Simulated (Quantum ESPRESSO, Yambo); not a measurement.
# RbBr (Fm-3m): G0W0 with Yambo, start to end, part 2 of 2

Aim: the G0W0 gap of RbBr (Fm-3m) on PBE, step by step.

Quantum ESPRESSO 7.5 and Yambo 5.3.0; PBE and many-body steps on it, plane waves. Known limits of the many-body steps: not at the basis limit; no spin-orbit coupling.

So far. Step 2 (Ground state): The gap is direct, at Γ. Step 3 (Bands along the symmetry lines): The gap is 4.364 eV, as in the run before at this level.

The database entry behind the starting cell differs from later determinations by our own check (about 0.5 % short), so it need not match the best structure at ambient conditions.

### Step 4. Empty states on the mesh, 4×4×4 mesh, 131 bands

Level of this step: DFT, PBE, plane waves, norm-conserving pseudopotentials (Quantum ESPRESSO).

The sums over transitions need many empty states on a uniform mesh; this step solves for them.

File pw.in:

```
&control
  calculation = 'nscf'
  prefix = 'x'
  outdir = 'o'
  pseudo_dir = 'pseudo'
/
&system
  ibrav = 0
  nat = 2
  ntyp = 2
  ecutwfc = 76.0
  nbnd = 131
  force_symmorphic = .true.
/
&electrons
  conv_thr = 1e-9
  electron_maxstep = 80
  diago_full_acc = .true.
  diago_thr_init = 5e-6
/
ATOMIC_SPECIES
  Rb 85.468 Rb.upf
  Br 79.904 Br.upf
CELL_PARAMETERS angstrom
  0.0000000000 3.4270000000 3.4270000000
  3.4270000000 0.0000000000 3.4270000000
  3.4270000000 3.4270000000 -0.0000000000
ATOMIC_POSITIONS crystal
  Rb 0.0000000000 0.0000000000 0.0000000000
  Br 0.5000000000 0.5000000000 0.5000000000
K_POINTS automatic
  4 4 4 0 0 0
```

Launch:

```sh
> OMP_NUM_THREADS=1 mpirun -n 4 pw.x -nk 4 -in pw.in > pw.out
```

What it wrote:

```text
[banner, memory and clock lines left out]
Program PWSCF v.7.5 starts

     Atomic positions and unit cell read from directory:
     o/x.save/

     Message from routine setup:
     using ibrav=0 with symmetry is DISCOURAGED, use correct ibrav instead

     G-vector sticks info

     bravais-lattice index     =            0
     lattice parameter (alat)  =       9.1586  a.u.
     unit-cell volume          =     543.2114 (a.u.)^3
     number of atoms/cell      =            2
     number of atomic types    =            2
     number of electrons       =        26.00
     number of Kohn-Sham states=          131
     kinetic-energy cutoff     =      76.0000  Ry
     charge density cutoff     =     304.0000  Ry
     Exchange-correlation= PBE
                           (   1   4   3   4   0   0   0)

     celldm(1)=   9.158576  celldm(2)=   0.000000  celldm(3)=   0.000000
     celldm(4)=   0.000000  celldm(5)=   0.000000  celldm(6)=   0.000000

     crystal axes: (cart. coord. in units of alat)
               a(1) = (   0.000000   0.707107   0.707107 )
               a(2) = (   0.707107   0.000000   0.707107 )
               a(3) = (   0.707107   0.707107  -0.000000 )

     reciprocal axes: (cart. coord. in units 2 pi/alat)
               b(1) = ( -0.707107  0.707107  0.707107 )
               b(2) = (  0.707107 -0.707107  0.707107 )
               b(3) = (  0.707107  0.707107 -0.707107 )
     Pseudo is Norm-conserving + core correction, Zval =  9.0
     Generated using ONCVPSP code by D. R. Hamann
     Using radial grid of 2308 points,  6 beta functions with:
     Pseudo is Norm-conserving + core correction, Zval = 17.0
     Generated using ONCVPSP code by D. R. Hamann
     Using radial grid of 1098 points,  6 beta functions with:
     Rb                9.00    85.46800     Rb( 1.00)
     Br               17.00    79.90400     Br( 1.00)

     48 Sym. Ops., with inversion, found

   Cartesian axes

     site n.     atom                  positions (alat units)
         1        Rb     tau(   1) = (   0.0000000   0.0000000   0.0000000  )
         2        Br     tau(   2) = (   0.7071068   0.7071068   0.7071068  )

     number of k points=     8
                       cart. coord. in units 2pi/alat
        k(    1) = (   0.0000000   0.0000000   0.0000000), wk =   0.0312500
        k(    2) = (   0.1767767   0.1767767  -0.1767767), wk =   0.2500000
        k(    3) = (  -0.3535534  -0.3535534   0.3535534), wk =   0.1250000
[...]
k(    7) = (  -0.7071068   0.0000000   0.0000000), wk =   0.0937500
        k(    8) = (  -0.7071068   0.3535534   0.0000000), wk =   0.1875000

     Dense  grid:    48671 G-vectors     FFT dimensions: (  54,  54,  54)

     The potential is recalculated from file :
     o/x.save/charge-density

     Starting wfcs are   14 randomized atomic wfcs +  117 random wfcs

     Band Structure Calculation

     End of band structure calculation

          k = 0.0000 0.0000 0.0000 (  5985 PWs)   bands (ev):

   -55.9826 -55.9826 -55.9807 -55.9807 -55.9807 -22.2901 -10.0526  -6.3615
    -6.3615  -6.3615   2.1322   2.1322   2.1322   6.4965   9.4189   9.4189
     9.4189  10.3081  10.3081  13.1143  17.9700  17.9700  17.9700  18.2752
[...]
[... 5 further rows ...]
[...]
73.3939  73.3939  75.6632

          k = 0.1768 0.1768-0.1768 (  6072 PWs)   bands (ev):

[...]
[... 5 further rows ...]
[...]
72.7420  72.7420  73.8757

          k =-0.3536-0.3536 0.3536 (  6116 PWs)   bands (ev):

[...]
46.1279  46.1888  46.2049  49.0310  49.9487  51.7198  51.7198  52.7416
     [... 5 further rows ...]
    69.1494  69.4130  69.6386  69.6386  70.1184  73.1946  73.1946  74.0750
    74.0750  74.2586  74.3594

          k = 0.3536 0.0000 0.0000 (  6102 PWs)   bands (ev):

     [... further k-points ...]

     highest occupied, lowest unoccupied level (ev):     2.1322    6.4965

     XML data file, pseudopotentials, collected wavefunctions
```

It took 18 s on 4 MPI ranks of Arm Neoverse V1, shared host; peak memory 0.49 GiB.

This step gave:

```
gap                                                           : 4.364 eV
k of the valence top                                          : 0, 0, 0
k of the conduction bottom                                    : 0, 0, 0
least direct gap                                              : 4.364 eV
k points computed                                             : 8
lowest point of the top converged band, above the valence top : 70.4349 eV
```

On this mesh the gap is 4.364 eV.

### Step 5. Conversion and set-up

This step: Yambo 5.3.0; conversion and set-up on PBE, plane waves, norm-conserving pseudopotentials.

The states are converted to the many-body program's format and the q mesh is built.

Launch:

```sh
> (cd o/x.save; p2y > p2y.log; mv SAVE ../..); yambo > setup.log
```

What it wrote:

```text
 Yambo, version 5.3.0

 [02] CORE Variables Setup
 =========================

  [02.01] Unit cells
  ==================

  Cell kind             :  FCC
  Atoms in the cell     :  Rb  Br
  number of Rb atoms    :  1
  number of Br atoms    :  1

  List of atomic masses
  Mass of Rb    :  85.46800
  Mass of Br    :  79.90400

  List of atomic coordinates    : [cc]
  Rb1       :  0.000000  0.000000  0.000000  order 1
  Br1       :  6.476091  6.476091  6.476091  order 2

  Alat factors          :  6.476091  6.476091  6.476091 [a.u.]
  Direct lattice volume :  543.2114 [a.u.]
  Direct lattice vectors:  A[ 1 ]  A[ 2 ]  A[ 3 ]
   A[ 1 ]:  0.000000  1.000000  1.000000  [iru]
   0.000000  6.476091  6.476091  [cc]
   A[ 2 ]:  1.000000  0.000000  1.000000  [iru]
   6.476091  0.000000  6.476091  [cc]
   A[ 3 ]:  1.000000  1.000000 -0.000000  [iru]
   6.476091  6.476091 -0.000000  [cc]

  Recip. lattice volume :  0.456637 [a.u.]
  Recip. lattice vectors:  B[ 1 ]  B[ 2 ]  B[ 3 ]
   B[ 1 ]: -0.500000  0.500000  0.500000  [iku]
  -0.485106  0.485106  0.485106  [cc]
   B[ 2 ]:  0.500000 -0.500000  0.500000  [iku]
   0.485106 -0.485106  0.485106  [cc]
   B[ 3 ]:  0.500000  0.500000 -0.500000  [iku]
   0.485106  0.485106 -0.485106  [cc]

  [02.02] Symmetries
  ==================

  Inversion symmetry    : yes
  Spatial inversion     : yes
  Inversion index       :  25
  K-space Time-reversal : no
  Magnetic symmetries   : no
  Group table correct   : yes
  Symmetries units      :  [cc]

   [S  1]:   1.0000      0.27213E-16  0.27213E-16  0.27213E-16   1.0000     -0.27213E-16 -0.27213E-16 -0.27213E-16   1.0000
   [S  2]:  -1.0000     -0.27213E-16  0.27213E-16 -0.27213E-16  -1.0000     -0.27213E-16  0.27213E-16  0.27213E-16   1.0000
   [S  3]:  -1.0000      0.27213E-16 -0.27213E-16 -0.27213E-16   1.0000      0.27213E-16  0.27213E-16 -0.27213E-16  -1.0000
[...]
[... 36 further rows ...]
   [S 47]:  0.27213E-16   1.0000     -0.27213E-16 -0.27213E-16  0.27213E-16  -1.0000       1.0000     -0.27213E-16  0.27213E-16
   [S 48]:  0.27213E-16  -1.0000      0.27213E-16 -0.27213E-16 -0.27213E-16   1.0000       1.0000      0.27213E-16 -0.27213E-16

  [02.03] Reciprocal space
  ========================

  nG shells         :   433
  nG charge         :   48671
  nG WFs            :   7290
  nC WFs            :   6116
  G-vecs. in first 43 shells:  [ Number ]
     1    9   15   27   51   59   65   89  113
    137   169   181   229   259   283   307   331   339
    387   411   459   531   537   561   609   645   701
[...]
1139  1211  1243  1291  1363  1411  1459
  ...
  Shell energy in first 43 shells:  [ mHa ]
[...]
6000.87      6118.53      6589.19      6942.18      7530.50      7883.49      8001.16      8471.81      8824.80
[...]
K/Q-points units:
  rlu = crystal or reduced units; cc = cartesian coordinates; iku = interal k-units

  K [1]          [rlu]:  0.000000  0.000000  0.000000
         WF components:   5985
  K [2]          [rlu]: -0.81030E-17 -0.81030E-17  0.25000
         WF components:   6072
  K [3]          [rlu]:  0.16206E-16  0.16206E-16 -0.50000
         WF components:   6116
  K [4]          [rlu]:  0.32852E-17  0.25000      0.25000
         WF components:   6102
  K [5]          [rlu]:  0.23457E-16  0.25000     -0.50000
         WF components:   6070
  [... 2 further k-points ...]
  K [8]          [rlu]:  0.250000 -0.500000 -0.250000
         WF components:   6032

  [02.05] Energies & Occupations
  ==============================

  [X] === General ===
  [X] Electronic Temperature                        :  0.000000  0.000000 [eV K]
  [X] Bosonic    Temperature                        :  0.000000  0.000000 [eV K]
  [X] Finite Temperature mode                       : no
  [X] El. density                                   :  0.32300E+24 [cm-3]
  [X] Fermi Level                                   :  2.132238 [eV]

  [X] === Gaps and Widths ===
  [X] Conduction Band Min                           :  4.364251 [eV]
  [X] Valence Band Max                              :  0.000000 [eV]
  [X] Filled Bands                                  :  13
  [X] Empty Bands                                   :   14  131
  [X] Direct Gap                                    :  4.364251 [eV]
  [X] Direct Gap localized at k                     :  1
  [X] Indirect Gap                                  :  4.364251 [eV]
  [X] Indirect Gap between kpts                     :  1  1
  [X] Last valence band width                       :  0.354275 [eV]
  [X] 1st conduction band width                     :  2.722711 [eV]

  E @ K [1]:  [eV]
  -58.11487 -58.11487 -58.11291 -58.11291 -58.11291 -24.42232 -12.18480  -8.49377
   -8.4938      -8.4938     -0.10556E-08 -0.47986E-09   0.0000       4.3643       7.2866       7.2866
    7.28663   8.17591   8.17591  10.98203  15.83781  15.83781  15.83781  16.14291
[...]
occ @ K [1]
[...]
E @ K [2]:  [eV]
[...]
occ @ K [2]
[...]
E @ K [3]:  [eV]
[...]
occ @ K [3]
[...]
E @ K [4]:  [eV]
[...]
occ @ K [4]
[...]
E @ K [5]:  [eV]
[...]
occ @ K [5]
[...]
[... 2 further k-points ...]
  E @ K [8]:  [eV]
[...]
occ @ K [8]
[...]
0.000000  0.000000  0.000000  0.000000  0.000000  0.000000  0.000000  0.000000
   0.000000  0.000000  0.000000  0.000000  0.000000  0.000000  0.000000  0.000000

 [03] Transferred momenta grid and indexing
 ==========================================

 IBZ Q-points                                      :   8
 BZ  Q-points                                      :   64

 K/Q-points units:
 rlu = crystal or reduced units; cc = cartesian coordinates; iku = interal k-units

 Q [1]          [rlu]:  0.000000  0.000000  0.000000
 Q [2]          [rlu]:  0.20505E-16 -0.72508E-17  0.25000
 Q [3]          [rlu]: -0.41010E-16  0.14502E-16 -0.50000
[...]
Q [7]          [rlu]: -0.63786E-16 -0.50000     -0.50000
 Q [8]          [rlu]:  0.250000 -0.500000 -0.250000

  [03.01] X indexes
  =================

   [03.01.01] Sigma indexes
   ========================

 [06] Game Over & Game summary
```

### Step 6. Screening and self-energy, 4×4×4 mesh, 131 bands, screening to 149.7 eV

G0W0 replaces the xc potential by the self-energy, built once from these orbitals. Only a window of levels is corrected, while the sums run over the empty bands that the input names.

This step: G0W0 on PBE, plane waves, norm-conserving pseudopotentials.

File gw1.in:

```
HF_and_locXC
gw0
dyson
ppa
em1d
rim_cut
RandQpts= 1000000
RandGvec= 1 RL
EXXRLvcs= 76 Ry
VXCRLvcs= 304 Ry
Chimod= "HARTREE"
% BndsRnXp
 1 | 131 |
%
NGsBlkXp= 11 Ry
% LongDrXp
 1 | 1 | 1 |
%
% GbndRnge
 1 | 131 |
%
DysSolver= "n"
ExtendOut
PPAPntXp= 27.21138 eV
% QPkrange
 1 | 1 | 12 | 15 |
%
```

Launch:

```sh
> OMP_NUM_THREADS=1 mpirun -n 4 yambo -F gw1.in -J gw1 -C gw1 > gw1.log
```

What it wrote:

```text
 Yambo, version 5.3.0

 [02] CORE Variables Setup
 =========================

  [... cell, symmetries and grids as in the set-up ...]

  [02.05] Energies & Occupations
  ==============================

  [X] === General ===
  [X] Electronic Temperature                        :  0.000000  0.000000 [eV K]
  [X] Bosonic    Temperature                        :  0.000000  0.000000 [eV K]
  [X] Finite Temperature mode                       : no
  [X] El. density                                   :  0.32300E+24 [cm-3]
  [X] Fermi Level                                   :  2.132238 [eV]

  [X] === Gaps and Widths ===
  [X] Conduction Band Min                           :  4.364251 [eV]
  [X] Valence Band Max                              :  0.000000 [eV]
  [X] Filled Bands                                  :  13
  [X] Empty Bands                                   :   14  131
  [X] Direct Gap                                    :  4.364251 [eV]
  [X] Direct Gap localized at k                     :  1
  [X] Indirect Gap                                  :  4.364251 [eV]
  [X] Indirect Gap between kpts                     :  1  1
  [X] Last valence band width                       :  0.354275 [eV]
  [X] 1st conduction band width                     :  2.722711 [eV]

 [03] Transferred momenta grid and indexing
 ==========================================

 IBZ Q-points                                      :   8
 BZ  Q-points                                      :   64

 K/Q-points units:
 rlu = crystal or reduced units; cc = cartesian coordinates; iku = interal k-units

 Q [1]          [rlu]:  0.000000  0.000000  0.000000
 Q [2]          [rlu]:  0.20505E-16 -0.72508E-17  0.25000
 Q [3]          [rlu]: -0.41010E-16  0.14502E-16 -0.50000
 Q [4]          [rlu]:  0.31893E-16  0.25000      0.25000
 Q [5]          [rlu]:  0.34809E-16  0.25000      0.50000
 Q [6]          [rlu]:  0.99473E-16  0.25000     -0.25000
 Q [7]          [rlu]: -0.63786E-16 -0.50000     -0.50000
 Q [8]          [rlu]:  0.250000 -0.500000 -0.250000

 [04] Coloumb potential Random Integration (RIM)
 ===============================================

  [04.01] RIM initialization
  ==========================

  * Diagonal components only detected *

  8 x (sBL volume)        :  0.057080 [a.u.]
  sBZ random points       :  1000000
  Points outside the sBZ  :   7968281
  RL volume               :  0.456637 [a.u.]
  Integrated volume       :  0.458454 [a.u.]

  [04.02] RIM integrals
  =====================

  Gamma point sphere radius             :  0.069841 [a.u.]
  Points outside the sphere             :   800476
  [Int_sBZ(q=0) 1/q^2]*(Vol_sBZ)^(-1/3) =:  7.776341
                                 should be <:  7.795600

  Summary of Coulomb integrals for non-metallic bands |Q|[au] RIM/Bare

  Q [1] 0.100000E-4 0.997530 * Q [2] 0.210057 1.069186
  Q [4] 0.242553 1.068537 * Q [6] 0.343022 1.029949
  Q [5] 0.402229 1.023412 * Q [3] 0.420114 1.020404
  Q [7] 0.485106 1.016961 * Q [8] 0.542365 1.013888

 [05] Dipoles
 ============

  [05.01] Setup: observables and procedures
  =========================================

 [06] Dynamic Dielectric Matrix (PPA)
 ====================================

 [WR./gw1//ndb.pp]---------------------------------------------------------------
  Brillouin Zone Q/K grids (IBZ/BZ)                :    8   64    8   64
  RL vectors                                       :   7343 [WF]
  Coulomb cutoff potential                         : none
  Electronic Temperature                           :  0.000000 [K]
  Bosonic    Temperature                           :  0.000000 [K]
  PPA    diel. fun.  energies                      : Perdew, Burke & Ernzerhof(X)+Perdew, Burke & Ernzerhof(C)
  wavefunctions                                    : Perdew, Burke & Ernzerhof(X)+Perdew, Burke & Ernzerhof(C)
  Global Gauge                                     : length
  X matrix size                                    :   339
  X band range                                     :    1  131
  X e/h energy range                               : -1.000000 -1.000000 [eV]
  X Time ordering                                  : R
  X Hxc Kernel                                     : HARTREE
  X Drude frequency                                :  0.000000  0.000000
  X poles                                          :  100.0000 [o/o]
  RL vectors in the sum                            :   7343
  [r,Vnl] included                                 : yes
  Field direction                                  :  0.577350E-5  0.577350E-5  0.577350E-5
  BZ energy Double Grid                            : no
  BZ energy DbGd points                            : 0
  BZ Q point size factor                           : -1.000000
  X Optical Averaged directions                    : none

 [07] Local Exchange-Correlation + Non-Local Fock
 ================================================

 [VXC] Plane waves :   48671
 [EXS] Plane waves :   6081

 QP @ state[ 1 ] K range:  1  1
 QP @ state[ 1 ] b range:  12  15

 [xc] Functional : Perdew, Burke & Ernzerhof(X)+Perdew, Burke & Ernzerhof(C)
 [xc] LIBXC used to calculate xc functional
  PP Number of Atomic Species                      :  2
  NLCC RL compoments                               :   48671
  PP Number of Atomic Species                      :  2
  NLCC RL compoments                               :   48671

 [xc] E_xc :  -16.27496 [Ha]
      E_xc :  -32.54992 [Ry]

  Local XC kind (lXC) : Perdew, Burke & Ernzerhof(X)+Perdew, Burke & Ernzerhof(C)
  Non-Local XC kind (nlXC) : Hartree-Fock

  Corrections @ K [1] :  [eV]
 <12|nlXC|12> = -19.41600  0.14104E-17 <12|lXC|12> = -14.22687 -0.94408E-16
 <13|nlXC|13> = -19.41607 -0.22266E-17 <13|lXC|13> = -14.22687 -0.18882E-15
 <14|nlXC|14> = -3.641019  0.90248E-18 <14|lXC|14> = -6.942251 -0.26004E-20
 <15|nlXC|15> = -3.253626  0.93747E-18 <15|lXC|15> = -7.444603 -0.94409E-16

 [08] Dyson equation: Newton solver
 ==================================

  [08.01] G0W0 (W PPA)
  ====================

  [  GW  ] Bands range     :    1  131
  [GW/PPA] G damping       :  0.100000 [eV]

  QP @ state[ 1 ] K range:  1  1
  QP @ state[ 1 ] b range:  12  15

   Sc/G bands                                       :    1  131
   Sc/G damping                                     :  0.100000 ev
   Sc bands terminator                              : no
   Sx RL components                                 :   6081

   QP @ state[ 1 ] K range                          :  1  1
   QP @ state[ 1 ] b range                          :  12  15
   GF energies kind                                 : Perdew, Burke & Ernzerhof(X)+Perdew, Burke & Ernzerhof(C)
   GF WF`s kind                                     : Perdew, Burke & Ernzerhof(X)+Perdew, Burke & Ernzerhof(C)
   Xs energies kind                                 : Perdew, Burke & Ernzerhof(X)+Perdew, Burke & Ernzerhof(C)
   Xs WF`s kind                                     : Perdew, Burke & Ernzerhof(X)+Perdew, Burke & Ernzerhof(C)

 [11] Game Over & Game summary
```

This step gave:

- G0W0 gap on the points computed: 7.505 eV
- starting gap on the mesh: 4.364 eV
- k of the valence top: 0, 0, 0
- k of the conduction bottom: 0, 0, 0
- least direct G0W0 gap on the computed points: 7.505 eV
- Z at the valence top: 0.8262
- Z at the conduction bottom: 0.8768

The gap on the mesh goes from 4.36 eV to 7.50 eV, a correction of +3.14 eV.

Limits: finite bands, cutoff and mesh; no spin-orbit coupling. v1 is the top filled band, c1 the lowest empty one. Levels before and after the correction, in eV, zero at the valence-band top of each column:

```csv
,conduction bottom,valence top
Kohn-Sham,4.36,0.00
G0W0,7.50,0.00
```

```
             level  energy (eV)
Kohn-Sham  Γ v2-v1        0.000
Kohn-Sham     Γ c1        4.364
Kohn-Sham     Γ c2        7.287
     G0W0  Γ v2-v1        0.000
     G0W0     Γ c1        7.505
     G0W0     Γ c2       11.072
```

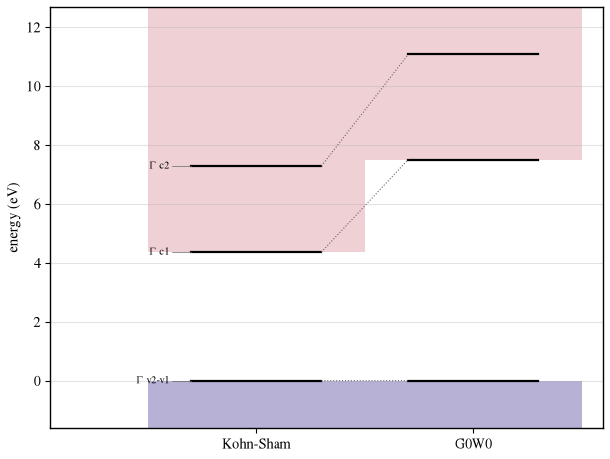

Levels before and after the correction. Shaded: valence and conduction bands.

### Step 7. Where the time went

Times are wall times on the hardware named with each run, good to a factor of about two.

| step | time | memory (GiB) |
| --- | --- | --- |
| ground state | 13 s | 0.33 |
| bands along the symmetry lines | 12 s | 0.27 |
| empty states on the mesh | 18 s | 0.49 |

### Step 8. Results

| Property | Result |
| --- | --- |
| PBE gap | 4.36 eV, direct |
| G0W0 gap on the mesh | 7.50 eV |
| GW settings | 4×4×4 mesh, 131 bands, screening to 149.7 eV, Godby-Needs plasmon pole |
| known limits | not at the basis limit; no spin-orbit coupling |

What this shows: G0W0 moves the gap on the mesh from 4.36 eV to 7.50 eV (+3.14 eV), with Z of 0.83 and 0.88 at the edges. Only 1 of the mesh's irreducible points was corrected, so a valley elsewhere could overtake. The dearest step here is «screening and self-energy». Bands and cutoff are finite, so the gap is not at the basis limit. The miss can reach some tenths of an eV and take either sign; the mesh is an error of its own. In the G0W0 run levels were corrected at 1 k point alone, so a gap called «on the mesh» is the least over those, and an edge elsewhere would be missed. The many-body steps are scalar-relativistic: spin-orbit coupling is not in them.

[Paths, hosts, dates, memory and timing lines, banners, echoed tables and standing remarks are left out of the program output.]

[Logs are printed without paths, hosts, clocks, repeated set-up lines and the standing remarks that a program may print on its own settings, such as how far it seeks lower states.]

[Runs of the session that timed out or met a known fault of the program may be left out.]

[Hosts, paths, dates, database ids (printed as entryN), source tags and the programs' standing remarks are cut or masked in the printed files.]
